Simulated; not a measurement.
**C2H3F3: energies up the ladder**

Aim: energies up the ladder, for C2H3F3, with the cost of each level.

Method: the levels named in each step.

**What was measured.**

NIST CCCBDB Release 22 (SRD 101), experimental dipoles reports, for the gas of C2H3F3: dipole moment 2.32 D.

The results are compared with them further down.

**1. The starting structure**

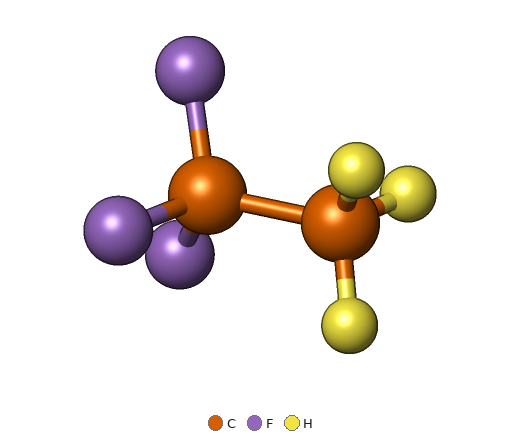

Start, viewed from a chosen angle; carbon orange, fluorine purple, hydrogen yellow.

As a file:

```xyz
8

C     1.5430   -0.2922    0.0423
C     0.0625   -0.0113    0.0015
F    -0.5842   -0.7761   -0.8924
F    -0.1913    1.2620   -0.3327
F    -0.5373   -0.2216    1.1841
H     1.6922   -1.3428    0.3099
H     2.0022    0.3785    0.7814
H     1.9769   -0.1186   -0.9167
```

**2. A rough first relaxation, PBE-D4/def2-SVP**

This run stands in another session on the same molecule. It ended at:

```xyz
8

C     1.5324   -0.2929    0.0470
C     0.0519   -0.0058    0.0000
F    -0.5794   -0.7908   -0.9071
F    -0.1948    1.2829   -0.3408
F    -0.5361   -0.2251    1.2016
H     1.6971   -1.3489    0.3296
H     2.0141    0.3646    0.7939
H     1.9788   -0.1061   -0.9469
```

**3. Relaxation, PBE0-D4/def2-TZVPP**

This run stands in another session on the same molecule. It ended at:

```xyz
8

C     1.5305   -0.2925    0.0471
C     0.0618   -0.0077    0.0004
F    -0.5670   -0.7826   -0.8954
F    -0.1874    1.2661   -0.3371
F    -0.5245   -0.2225    1.1872
H     1.6865   -1.3333    0.3245
H     1.9996    0.3567    0.7840
H     1.9645   -0.1063   -0.9334
```

**4. Frequencies, PBE0-D4/def2-TZVPP**

The input, input.yaml:

```yaml
crystal:
  periodic: [false, false, false]
  atoms:
    - { symbol: C, position_ang: [1.53053624, -0.29250454, 0.04712339] }
    - { symbol: C, position_ang: [0.06180996, -0.00768706, 0.00040954] }
    - { symbol: F, position_ang: [-0.56697014, -0.7826427, -0.89543202] }
    - { symbol: F, position_ang: [-0.18740324, 1.26606114, -0.33710517] }
    - { symbol: F, position_ang: [-0.52454341, -0.2224892, 1.18721569] }
    - { symbol: H, position_ang: [1.68653779, -1.33328063, 0.32450713] }
    - { symbol: H, position_ang: [1.99959799, 0.35669998, 0.78401326] }
    - { symbol: H, position_ang: [1.96449482, -0.10626698, -0.93343179] }
basis:
  gaussian: { orbitals: def2-TZVPP }
hamiltonian:
  xc: pbe0
  dispersion: d4
phonons: {}
```

Run with:

```bash
> dft run input.yaml --threads 4 --pin off --max-ram 10240MiB --backend cpu --events-out ev --progress --plain --runs-dir out
```

Log, shortened:

```text
Warning: RAYON_NUM_THREADS=4 ignored (pool sized by the plan → 4); use --threads N
[...]
Functional definition: PBE0
[...]
1005 factors; their error is unknown
[...]
mean field -10268.41535566 eV, -377.3573041385 hartree, gradient 5.9e-6 eV, S^2 0.000000; 0 other end points of the search recorded, 0 dependent functions left out
[...]
reference -10268.41537543 eV, -377.3573048653 hartree; 21, 21 occupied and 176, 176 virtual orbitals, 1005 factors
[...]
1005 factors; their error is unknown
mean field -10268.41520866 eV, -377.3572987366 hartree, gradient 2.6e-6 eV, S^2 0.000000; 0 other end points of the search recorded, 0 dependent functions left out
[...]
reference -10268.41522844 eV, -377.3572994632 hartree; 21, 21 occupied and 176, 176 virtual orbitals, 1005 factors
[...]
1005 factors; their error is unknown
[...]
mean field -10268.41518904 eV, -377.3572980155 hartree, gradient 2.6e-6 eV, S^2 0.000000; 0 other end points of the search recorded, 0 dependent functions left out
[...]
reference -10268.41520882 eV, -377.3572987422 hartree; 21, 21 occupied and 176, 176 virtual orbitals, 1005 factors
[...]
1005 factors; their error is unknown
mean field -10268.41517138 eV, -377.3572973665 hartree, gradient 2.6e-6 eV, S^2 0.000000; 0 other end points of the search recorded, 0 dependent functions left out
[...]
reference -10268.41519115 eV, -377.3572980931 hartree; 21, 21 occupied and 176, 176 virtual orbitals, 1005 factors
[...]
1005 factors; their error is unknown
mean field -10268.41526410 eV, -377.3573007738 hartree, gradient 2.6e-6 eV, S^2 0.000000; 0 other end points of the search recorded, 0 dependent functions left out
[...]
reference -10268.41528387 eV, -377.3573015004 hartree; 21, 21 occupied and 176, 176 virtual orbitals, 1005 factors
[...]
1005 factors; their error is unknown
[...]
mean field -10268.41526893 eV, -377.3573009513 hartree, gradient 2.6e-6 eV, S^2 0.000000; 0 other end points of the search recorded, 0 dependent functions left out
[...]
reference -10268.41528871 eV, -377.3573016782 hartree; 21, 21 occupied and 176, 176 virtual orbitals, 1005 factors
Total energy: -10268.50302696 eV, -377.3605259995 hartree
Atom 0 at     1.530536    -0.292505     0.047123 Å, force     0.000408    -0.000073     0.000021 eV/Å
Atom 1 at     0.061810    -0.007687     0.000410 Å, force    -0.000451     0.000097     0.000003 eV/Å
Atom 2 at    -0.566970    -0.782643    -0.895432 Å, force     0.000034    -0.000061     0.000082 eV/Å
Atom 3 at    -0.187403     1.266061    -0.337105 Å, force     0.000034    -0.000053    -0.000071 eV/Å
Atom 4 at    -0.524543    -0.222489     1.187216 Å, force     0.000049     0.000086    -0.000015 eV/Å
Atom 5 at     1.686538    -1.333281     0.324507 Å, force    -0.000026    -0.000044    -0.000104 eV/Å
Atom 6 at     1.999598     0.356700     0.784013 Å, force    -0.000040    -0.000060     0.000081 eV/Å
Atom 7 at     1.964495    -0.106267    -0.933432 Å, force    -0.000007     0.000107     0.000003 eV/Å
Dipole moment:     0.465133    -0.090202     0.014791 e Å
Vibrations: 225.35 364.43 364.55 543.43 543.50 606.29 848.61 977.12 977.32 1242.43 1242.47 1296.52 1430.78 1476.60 1476.65 3087.19 3180.27 3180.33 cm⁻¹, zero-point energy 1.429777 eV
```

Wall time 2.7 min (4 threads of Intel Xeon at 2.50GHz (Skylake/Cascade Lake), shared host); peak memory 0.43 GiB.

Harmonic frequencies (cm⁻¹; negative: imaginary): 225, 364, 365, 543, 544, 606, 849, 977, 977, 1242, 1242, 1297, 1431, 1477, 1477, 3087, 3180, 3180.

**5. Single point, PBE-D4/def2-TZVPP**

Changes to input.yaml since step 4:

```diff
@@ -14,4 +14,3 @@
 hamiltonian:
-  xc: pbe0
+  xc: pbe
   dispersion: d4
-phonons: {}
```

Run with:

```bash
> dft run input.yaml --threads 4 --pin off --max-ram 10240MiB --backend cpu --events-out ev --progress --plain --runs-dir out
```

Log:

```text
Warning: RAYON_NUM_THREADS=4 ignored (pool sized by the plan → 4); use --threads N
Engine: dft, x86_64-unknown-linux-gnu
Functional definition: PBE
  parameter kappa = 0.804
  parameter beta = 0.06672455060314922
  exchange = pbe_x(kappa = kappa, mu = beta*pi^2/3)
  correlation = pbe_c(beta = beta)
1005 factors; their error is unknown
mean field evaluation 1: about -10261.0350 eV, gradient 6.2e1 eV
mean field evaluation 2: about -10255.0255 eV, gradient 7.9e1 eV
mean field evaluation 4: about -10268.1599 eV, gradient 5.5e0 eV
mean field evaluation 8: about -10268.2050 eV, gradient 3.4e-2 eV
mean field evaluation 16: about -10268.1810 eV, gradient 6.2e-5 eV
mean field -10268.18100824 eV, -377.3486920297 hartree, gradient 6.2e-5 eV, S^2 0.000000; 0 other end points of the search recorded, 0 dependent functions left out
reference -10268.18103530 eV, -377.3486930242 hartree; 21, 21 occupied and 176, 176 virtual orbitals, 1005 factors
Total energy: -10268.28805694 eV, -377.3526259969 hartree
```

Run time: 2 s. Hardware: 4 threads of Intel Xeon at 2.50GHz (Skylake/Cascade Lake), shared host; peak memory 0.21 GiB.

**6. Single point, r2SCAN-D4/def2-TZVPP**

Changes to input.yaml since step 5:

```diff
@@ -14,3 +14,3 @@
 hamiltonian:
-  xc: pbe
+  xc: r2scan
   dispersion: d4
```

Run with:

```bash
> dft run input.yaml --threads 4 --pin off --max-ram 10240MiB --backend cpu --events-out ev --progress --plain --runs-dir out
```

Log:

```text
Warning: RAYON_NUM_THREADS=4 ignored (pool sized by the plan → 4); use --threads N
[... 1 set-up line as earlier in the session ...]
Functional definition: r2SCAN
  parameter k0 = 0.174
  parameter k1 = 0.065
  parameter a1 = 4.9479
  exchange = r2scan_x(k0 = k0, k1 = k1, a1 = a1)
  correlation = r2scan_c
1005 factors; their error is unknown
mean field evaluation 1: about -10268.2120 eV, gradient 5.8e1 eV
mean field evaluation 2: about -10265.8455 eV, gradient 6.6e1 eV
mean field evaluation 4: about -10274.1409 eV, gradient 3.3e0 eV
mean field evaluation 8: about -10274.1611 eV, gradient 4.4e-2 eV
mean field evaluation 16: about -10274.1354 eV, gradient 3.2e-5 eV
mean field -10274.13541610 eV, -377.5675124826 hartree, gradient 3.2e-5 eV, S^2 0.000000; 0 other end points of the search recorded, 0 dependent functions left out
reference -10274.13542372 eV, -377.5675127625 hartree; 21, 21 occupied and 176, 176 virtual orbitals, 1005 factors
Total energy: -10274.16127866 eV, -377.5684629142 hartree
```

Run time: 4 s. Hardware: 4 threads of Intel Xeon at 2.50GHz (Skylake/Cascade Lake), shared host; peak memory 0.23 GiB.

**7. Single point, B3LYP-D4/def2-TZVPP**

Changes to input.yaml since step 6:

```diff
@@ -14,3 +14,3 @@
 hamiltonian:
-  xc: r2scan
+  xc: { name: B3LYP }
   dispersion: d4
```

Run with:

```bash
> dft run input.yaml --threads 4 --pin off --max-ram 10240MiB --backend cpu --events-out ev --progress --plain --runs-dir out
```

Log:

```text
Warning: RAYON_NUM_THREADS=4 ignored (pool sized by the plan → 4); use --threads N
[... 1 set-up line as earlier in the session ...]
Functional definition: B3LYP
  parameter a0 = 0.2
  parameter ax = 0.72
  parameter ac = 0.81
  exchange = (1 - a0 - ax)*slater_x + ax*b88_x + a0*exact_x
  correlation = (1 - ac)*vwn_rpa_c + ac*lyp_c
1005 factors; their error is unknown
mean field evaluation 1: about -10272.8934 eV, gradient 5.8e1 eV
mean field evaluation 2: about -10270.9546 eV, gradient 6.7e1 eV
mean field evaluation 4: about -10278.6841 eV, gradient 2.6e0 eV
mean field evaluation 8: about -10278.6908 eV, gradient 9.6e-2 eV
mean field evaluation 16: about -10278.7036 eV, gradient 2.1e-5 eV
mean field -10278.70362438 eV, -377.7353910405 hartree, gradient 2.1e-5 eV, S^2 0.000000; 0 other end points of the search recorded, 0 dependent functions left out
reference -10278.70381646 eV, -377.7353980991 hartree; 21, 21 occupied and 176, 176 virtual orbitals, 1005 factors
Total energy: -10278.87497958 eV, -377.7416882277 hartree
```

It took 3 s on 4 threads of Intel Xeon at 2.50GHz (Skylake/Cascade Lake), shared host; peak memory 0.4 GiB.

**8. Single point, wB97M-V/def2-TZVPP**

Changes to input.yaml since step 7:

```diff
@@ -14,3 +14,2 @@
 hamiltonian:
-  xc: { name: B3LYP }
-  dispersion: d4
+  xc: { name: wB97M-V }
```

Run with:

```bash
> dft run input.yaml --threads 4 --pin off --max-ram 10240MiB --backend cpu --events-out ev --progress --plain --runs-dir out
```

Log, shortened:

```text
Warning: RAYON_NUM_THREADS=4 ignored (pool sized by the plan → 4); use --threads N
[...]
Functional definition: wB97M-V
[...]
  gx(w, u) = 1 - cx + cx01*u + cx10*w
  gss(w, u) = css00 + css04*u^4 + css10*w + css20*w^2 + css43*w^4*u^3
  gos(w, u) = cos00 + cos10*w + (cos20 + cos21*u)*w^2 + (cos60 + cos61*u)*w^6
[...]
      + integral(e_c_pw_mod_opposite_spin*gos(b97_w_opposite, b97_u_opposite)) + vv10(b, c)
1005 factors; their error is unknown
222 factors; integrals over basis functions are off by at most 9.5e-6 eV
[...]
mean field -10275.78257074 eV, -377.6280442992 hartree, gradient 2.5e-5 eV, S^2 0.000000; 0 other end points of the search recorded, 0 dependent functions left out
reference -10275.78260320 eV, -377.6280454921 hartree; 21, 21 occupied and 176, 176 virtual orbitals, 1005 factors
Total energy: -10275.78260320 eV, -377.6280454921 hartree
```

It took 6.5 s on 4 threads of Intel Xeon at 2.50GHz (Skylake/Cascade Lake), shared host; peak memory 0.52 GiB.

**9. Single point, B2PLYP/def2-TZVPP**

Changes to input.yaml since step 8:

```diff
@@ -14,2 +14,2 @@
 hamiltonian:
-  xc: { name: wB97M-V }
+  xc: { name: B2PLYP }
```

Run with:

```bash
> dft run input.yaml --threads 4 --pin off --max-ram 10240MiB --backend cpu --events-out ev --progress --plain --runs-dir out
```

Log, shortened:

```text
Warning: RAYON_NUM_THREADS=4 ignored (pool sized by the plan → 4); use --threads N
[...]
Functional definition: B2PLYP
[...]
1247 factors; integrals over basis functions are off by at most 9.6e-4 eV
[...]
mean field -10263.03728319 eV, -377.1596636208 hartree, gradient 3.6e-6 eV, S^2 0.000000; 0 other end points of the search recorded, 0 dependent functions left out
5 core orbitals not correlated: weight in the atoms' cores, before any rotation towards them, 1.000 or more for the frozen orbitals, at most 0.000 for the correlated occupied ones
reference -10263.03740428 eV, -377.1596680709 hartree; 16, 16 occupied and 176, 176 virtual orbitals, 1247 factors
second order -34.80636401 eV of doubles, -0.00000000 eV of singles
Total energy: -10272.43512257 eV, -377.5050278477 hartree
```

It took 5.4 s on 4 threads of Intel Xeon at 2.50GHz (Skylake/Cascade Lake), shared host; peak memory 0.44 GiB.

**10. Single point, LDA/def2-TZVPP**

Changes to input.yaml since step 9:

```diff
@@ -14,2 +14,2 @@
 hamiltonian:
-  xc: { name: B2PLYP }
+  xc: lda
```

Run with:

```bash
> dft run input.yaml --threads 4 --pin off --max-ram 10240MiB --backend cpu --events-out ev --progress --plain --runs-dir out
```

Log:

```text
Warning: RAYON_NUM_THREADS=4 ignored (pool sized by the plan → 4); use --threads N
[... 1 set-up line as earlier in the session ...]
Functional definition: SPW92
  exchange = slater_x
  correlation = pw_c
1005 factors; their error is unknown
mean field evaluation 1: about -10199.9235 eV, gradient 6.3e1 eV
mean field evaluation 2: about -10193.3098 eV, gradient 8.0e1 eV
mean field evaluation 4: about -10207.4312 eV, gradient 5.4e0 eV
mean field evaluation 8: about -10207.4734 eV, gradient 3.0e-2 eV
mean field evaluation 16: about -10207.4505 eV, gradient 4.7e-5 eV
mean field -10207.45052574 eV, -375.1168879625 hartree, gradient 4.6e-5 eV, S^2 0.000000; 0 other end points of the search recorded, 0 dependent functions left out
reference -10207.45055064 eV, -375.1168888775 hartree; 21, 21 occupied and 176, 176 virtual orbitals, 1005 factors
Total energy: -10207.45055064 eV, -375.1168888775 hartree
```

Run time: 1.7 s. Hardware: 4 threads of Intel Xeon at 2.50GHz (Skylake/Cascade Lake), shared host; peak memory 0.2 GiB.

**11. Single point, PBE0-D4/def2-SVP**

Changes to input.yaml since step 10:

```diff
@@ -12,4 +12,5 @@
 basis:
-  gaussian: { orbitals: def2-TZVPP }
+  gaussian: { orbitals: def2-SVP }
 hamiltonian:
-  xc: lda
+  xc: pbe0
+  dispersion: d4
```

Run with:

```bash
> dft run input.yaml --threads 4 --pin off --max-ram 10240MiB --backend cpu --events-out ev --progress --plain --runs-dir out
```

Log:

```text
Warning: RAYON_NUM_THREADS=4 ignored (pool sized by the plan → 4); use --threads N
[... 2 set-up lines as earlier in the session ...]
  parameter a = 0.25
[... 2 set-up lines as earlier in the session ...]
  exchange = (1 - a)*pbe_x(kappa = kappa, mu = beta*pi^2/3) + a*exact_x
[... 1 set-up line as earlier in the session ...]
934 factors; their error is unknown
mean field evaluation 1: about -10252.1585 eV, gradient 4.6e1 eV
mean field evaluation 2: about -10251.5069 eV, gradient 5.1e1 eV
mean field evaluation 4: about -10256.1193 eV, gradient 1.2e0 eV
mean field evaluation 8: about -10256.1218 eV, gradient 2.1e-1 eV
mean field -10256.12188292 eV, -376.9055273483 hartree, gradient 5.7e-5 eV, S^2 0.000000; 0 other end points of the search recorded, 0 dependent functions left out
reference -10256.12189888 eV, -376.9055279347 hartree; 21, 21 occupied and 64, 64 virtual orbitals, 934 factors
Total energy: -10256.20955041 eV, -376.9087490689 hartree
```

Run time: 1.3 s. Hardware: 4 threads of Intel Xeon at 2.50GHz (Skylake/Cascade Lake), shared host; peak memory 0.16 GiB.

**12. Single point, PBE-D4/def2-SVP**

Changes to input.yaml since step 11:

```diff
@@ -14,3 +14,3 @@
 hamiltonian:
-  xc: pbe0
+  xc: pbe
   dispersion: d4
```

Run with:

```bash
> dft run input.yaml --threads 4 --pin off --max-ram 10240MiB --backend cpu --events-out ev --progress --plain --runs-dir out
```

Log, shortened:

```text
Warning: RAYON_NUM_THREADS=4 ignored (pool sized by the plan → 4); use --threads N
[... 6 set-up lines as earlier in the session ...]
934 factors; their error is unknown
mean field evaluation 1: about -10250.1753 eV, gradient 5.3e1 eV
mean field evaluation 2: about -10245.5583 eV, gradient 6.9e1 eV
mean field evaluation 4: about -10255.8555 eV, gradient 3.4e0 eV
mean field evaluation 8: about -10255.8705 eV, gradient 1.2e-2 eV
mean field evaluation 16: about -10255.8111 eV, gradient 4.1e-5 eV
mean field -10255.81106281 eV, -376.8941049200 hartree, gradient 4.1e-5 eV, S^2 0.000000; 0 other end points of the search recorded, 0 dependent functions left out
reference -10255.81108378 eV, -376.8941056906 hartree; 21, 21 occupied and 64, 64 virtual orbitals, 934 factors
Total energy: -10255.91810542 eV, -376.8980386632 hartree
```

It took 1 s on 4 threads of Intel Xeon at 2.50GHz (Skylake/Cascade Lake), shared host; peak memory 0.12 GiB.

**13. Single point, CCSD(T)/def2-TZVPP**

Changes to input.yaml since step 12:

```diff
@@ -12,5 +12,4 @@
 basis:
-  gaussian: { orbitals: def2-SVP }
-hamiltonian:
-  xc: pbe
-  dispersion: d4
+  gaussian: { orbitals: def2-TZVPP }
+correlation:
+  method: ccsd_t
```

Run with:

```bash
> dft run input.yaml --threads 4 --pin off --max-ram 10240MiB --backend cpu --events-out ev --progress --plain --runs-dir out
```

Log, shortened:

```text
Warning: RAYON_NUM_THREADS=4 ignored (pool sized by the plan → 4); use --threads N
[...]
Functional definition: HF
[...]
1247 factors; integrals over basis functions are off by at most 9.6e-4 eV
[...]
mean field -10231.13434075 eV, -375.9872521105 hartree, gradient 5.8e-6 eV, S^2 0.000000; 0 other end points of the search recorded, 0 dependent functions left out
5 core orbitals not correlated: weight in the atoms' cores, before any rotation towards them, 1.000 or more for the frozen orbitals, at most 0.000 for the correlated occupied ones
reference -10231.13434075 eV, -375.9872521105 hartree; 16, 16 occupied and 176, 176 virtual orbitals, 1247 factors
second order -29.34368033 eV of doubles, -0.00000000 eV of singles
cycle   1  -29.13673762 eV  change    2.1e-1 eV  update   1.0e-1
[...]
cycle   9  -29.82402134 eV  change   -5.7e-6 eV  update   9.6e-6
perturbative correction -0.95292008 eV, -0.0350191668 hartree
Total energy: -10261.91128216 eV, -377.1182838460 hartree
```

It took 86 s on 4 threads of Intel Xeon at 2.50GHz (Skylake/Cascade Lake), shared host; peak memory 2.7 GiB.

**14. Single point, MP2/def2-QZVPP**

Changes to input.yaml since step 13:

```diff
@@ -12,4 +12,4 @@
 basis:
-  gaussian: { orbitals: def2-TZVPP }
+  gaussian: { orbitals: def2-QZVPP.json }
 correlation:
-  method: ccsd_t
+  method: mp2
```

Run with:

```bash
> dft run input.yaml --threads 4 --pin off --max-ram 10240MiB --backend cpu --events-out ev --progress --plain --runs-dir out
```

Log:

```text
Warning: RAYON_NUM_THREADS=4 ignored (pool sized by the plan → 4); use --threads N
[... 2 set-up lines as earlier in the session ...]
  exchange = exact_x
  correlation = 0
2323 factors; integrals over basis functions are off by at most 9.0e-4 eV
mean field evaluation 1: about -10227.8627 eV, gradient 4.4e1 eV
mean field evaluation 2: about -10227.9798 eV, gradient 4.4e1 eV
mean field evaluation 4: about -10231.5340 eV, gradient 3.7e0 eV
mean field evaluation 8: about -10231.5812 eV, gradient 2.1e-1 eV
mean field -10231.58132731 eV, -376.0036785639 hartree, gradient 2.5e-6 eV, S^2 0.000000; 0 other end points of the search recorded, 0 dependent functions left out
5 core orbitals not correlated: weight in the atoms' cores, before any rotation towards them, 1.000 or more for the frozen orbitals, at most 0.000 for the correlated occupied ones
reference -10231.58132731 eV, -376.0036785639 hartree; 16, 16 occupied and 354, 354 virtual orbitals, 2323 factors
second order -31.92174175 eV of doubles, -0.00000000 eV of singles
Total energy: -10263.50306907 eV, -377.1767809359 hartree
```

Wall time 23 s (4 threads of Intel Xeon at 2.50GHz (Skylake/Cascade Lake), shared host); peak memory 1.7 GiB.

**15. Extrapolation to the basis-set limit**

CCSD(T)/CBS estimate, frozen core: MP2 correlation extrapolated, CCSD(T) less MP2 from the smaller set, from def2-TZVPP and def2-QZVPP: mean field -10231.6429 eV, total -10266.9076 eV. The exponents are 7.88 (mean field) and 2.97 (correlation).

**16. Geometries side by side**

| level | C1–C2 (Å) | C2–F3 (Å) | C2–F4 (Å) | rotational constants (MHz) | dipole (D) | highest frequency (cm⁻¹) | CPU time |
| --- | --- | --- | --- | --- | --- | --- | --- |
| PBE0-D4/def2-TZVPP | 1.4968 | 1.3411 | 1.3411 | 5517.9, 5213.6, 5213.6 | 2.28 | 3180 | 1.8 min |

Constants are for the commonest isotopes at the equilibrium geometry; times are CPU times of the relaxations.

**17. Total energies**

| level | energy (eV) | CPU time |
| --- | --- | --- |
| PBE-D4/def2-TZVPP | -10268.2881 | 6 s |
| r2SCAN-D4/def2-TZVPP | -10274.1613 | 12 s |
| B3LYP-D4/def2-TZVPP | -10278.8750 | 9.6 s |
| wB97M-V/def2-TZVPP | -10275.7826 | 22 s |
| B2PLYP/def2-TZVPP | -10272.4351 | 18 s |
| LDA/def2-TZVPP | -10207.4506 | 4.9 s |
| PBE0-D4/def2-SVP | -10256.2096 | 3.9 s |
| PBE-D4/def2-SVP | -10255.9181 | 3 s |
| CCSD(T)/def2-TZVPP | -10261.9113 | 5.5 min |
| MP2/def2-QZVPP | -10263.5031 | 80 s |
| CCSD(T)/CBS | -10266.9076 | - |

**18. Outcome**

| quantity | value |
| --- | --- |
| C1–C2 at PBE0-D4/def2-TZVPP | 1.497 Å |
| C2–F3 at PBE0-D4/def2-TZVPP | 1.341 Å |
| C2–F4 at PBE0-D4/def2-TZVPP | 1.341 Å |
| frequencies at PBE0-D4/def2-TZVPP | 225 to 3180 cm⁻¹ |
| energy at CCSD(T)/CBS | -10266.908 eV |

**Reading.** Measured dipole moment of C2H3F3: 2.32 D (NIST CCCBDB Release 22 (SRD 101), experimental dipoles). This calculation gives 2.28 D (-1.9 %). That is PBE0-D4/def2-TZVPP. No mode is imaginary, so the geometry is a minimum. These totals serve in differences with atoms or fragments at the same level; alone they don't rank the methods.
